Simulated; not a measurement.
**CH3Cl (chloromethane) at revPBE/def2-TZVPP**

What is the vertical ionisation energy of CH3Cl (chloromethane) at revPBE/def2-TZVPP? 

The results are computed with an electronic-structure code.

44 further runs of the same task are left out: 44 set aside as unsound or not needed.

**What was measured.**

From NIST CCCBDB, for the gas: vertical ionisation energy 11.29 eV.

How close the calculation comes is told below.

### 1 The system as given

CH3Cl has 5 atoms, charge 0, and is taken as a singlet. SMILES: `CCl`. The coordinates come from a PBE0-D4/def2-TZVP relaxation.

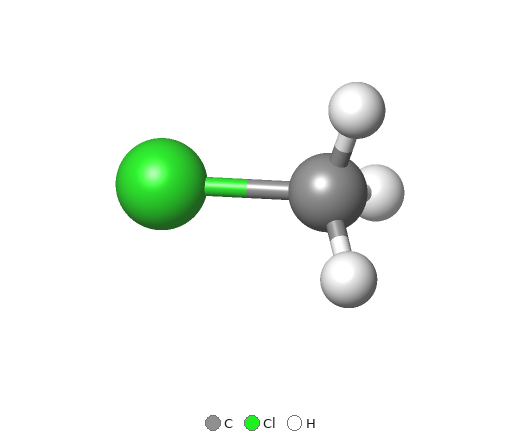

The structure, seen from a chosen angle (carbon grey, chlorine green, hydrogen white).

### 2 A single-point energy at revPBE/def2-TZVPP

File molecule.yaml:

```yaml
crystal:
  periodic: [false, false, false]
  atoms:
    - symbol: C
      position_ang: [-0.120900, 0.010000, 0.051300]
    - symbol: Cl
      position_ang: [1.469400, -0.290800, -0.672500]
    - symbol: H
      position_ang: [-0.284800, -0.715400, 0.844700]
    - symbol: H
      position_ang: [-0.880000, -0.097100, -0.720100]
    - symbol: H
      position_ang: [-0.133800, 1.019700, 0.455100]
basis:
  gaussian:
    orbitals: def2-TZVPP
hamiltonian:
  xc: {name: revPBE}
accuracy: high
output: {orbitals: {seedname: orbitals}}
```

Launch:

```console
$ dft run molecule.yaml --threads 1 --pin off --max-ram 3480MiB --events-out events.jsonl --progress --plain --runs-dir runs
```

What it wrote:

```text
Warning: RAYON_NUM_THREADS=1 ignored (pool sized by the plan → 1); use --threads N
Functional definition: revPBE
  name "revPBE"
  parameter kappa = 1.245
  parameter beta = 0.06672455060314922
  exchange = pbe_x(kappa = kappa, mu = beta*pi^2/3)
  correlation = pbe_c(beta = beta)
1908 factors; integrals over basis functions are off by at most 4.0e-9 eV
mean field evaluation 1: about -13601.3158 eV, gradient 4.9e1 eV
mean field evaluation 2: about -13592.6307 eV, gradient 7.2e1 eV
mean field evaluation 4: about -13606.8640 eV, gradient 2.9e0 eV
mean field evaluation 8: about -13606.8785 eV, gradient 1.4e-1 eV
mean field evaluation 16: about -13606.8786 eV, gradient 3.4e-6 eV
mean field -13606.87855858 eV, -500.0435639544 hartree, gradient 8.2e-8 eV, S^2 0.000000; 0 other end points of the search recorded, 0 dependent functions left out
reference -13606.87856181 eV, -500.0435640729 hartree; 13, 13 occupied and 102, 102 virtual orbitals, 1908 factors
Total energy: -13606.87856181 eV, -500.0435640729 hartree
```

It took 4.2 s on 1 thread of Arm Neoverse V2, shared host; peak memory 0.26 GiB.

### 3 The doublet cation, same level

File in.yaml:

```yaml
crystal:
  periodic: [false, false, false]
  atoms:
    - {symbol: C, position_ang: [-0.120900, 0.010000, 0.051300]}
    - {symbol: Cl, position_ang: [1.469400, -0.290800, -0.672500]}
    - {symbol: H, position_ang: [-0.284800, -0.715400, 0.844700]}
    - {symbol: H, position_ang: [-0.880000, -0.097100, -0.720100]}
    - {symbol: H, position_ang: [-0.133800, 1.019700, 0.455100]}
basis:
  gaussian: {orbitals: def2-TZVPP}
accuracy: high
total_charge: 1
output: {orbitals: {seedname: orbitals}}
magnetization: {spin_polarized: true, initial_magnetization: 1}
hamiltonian: {xc: {name: revPBE}}
```

Launch:

```console
$ dft run in.yaml --threads 1 --pin off --max-ram 3480MiB --events-out events.jsonl --progress --plain --runs-dir runs
```

What it wrote:

```text
Warning: RAYON_NUM_THREADS=1 ignored (pool sized by the plan → 1); use --threads N
[... 6 set-up lines as earlier in the session ...]
1908 factors; integrals over basis functions are off by at most 4.0e-9 eV
mean field evaluation 1: about -13583.6818 eV, gradient 5.2e1 eV
mean field evaluation 2: about -13556.5678 eV, gradient 7.7e1 eV
mean field evaluation 4: about -13595.6986 eV, gradient 5.8e0 eV
mean field evaluation 8: about -13595.8532 eV, gradient 4.1e-1 eV
mean field evaluation 16: about -13595.8539 eV, gradient 1.9e-2 eV
mean field evaluation 32: about -13595.7760 eV, gradient 4.0e0 eV
mean field evaluation 64: about -13595.8538 eV, gradient 2.5e-8 eV
mean field -13595.85396274 eV, -499.6384175298 hartree, gradient 3.8e-8 eV, S^2 0.752735; 3 other end points of the search recorded, 0 dependent functions left out
reference -13595.85396621 eV, -499.6384176573 hartree; 13, 12 occupied and 102, 103 virtual orbitals, 1908 factors
Total energy: -13595.85396621 eV, -499.6384176573 hartree
```

It took 31 s on 1 thread of Arm Neoverse V2, shared host; peak memory 0.31 GiB.

### 4 Outcome

Level: revPBE/def2-TZVPP.

| quantity | value |
| --- | --- |
| singlet CH3Cl: total energy | -500.04356 Eh |
| singlet CH3Cl: HOMO energy | -6.95 eV |
| singlet CH3Cl: LUMO energy | -0.17 eV |
| singlet CH3Cl: HOMO–LUMO gap | 6.78 eV |
| doublet cation: total energy | -499.63842 Eh |
| doublet cation: HOMO energy (highest over α and β) | -15.25 eV |
| doublet cation: LUMO energy (lowest over α and β) | -15.02 eV |
| doublet cation: ⟨S²⟩ | 0.753 |
| vertical ionisation energy (to the doublet cation) | 11.025 eV |

In words: Removing an electron at fixed nuclei costs 11.02 eV (254 kcal/mol). −ε(HOMO) before ionisation, 6.95 eV, is 4.08 eV below this ionisation energy. The measured vertical value is 11.29 eV (NIST CCCBDB): this level is 0.27 eV (2.4 %) too low.
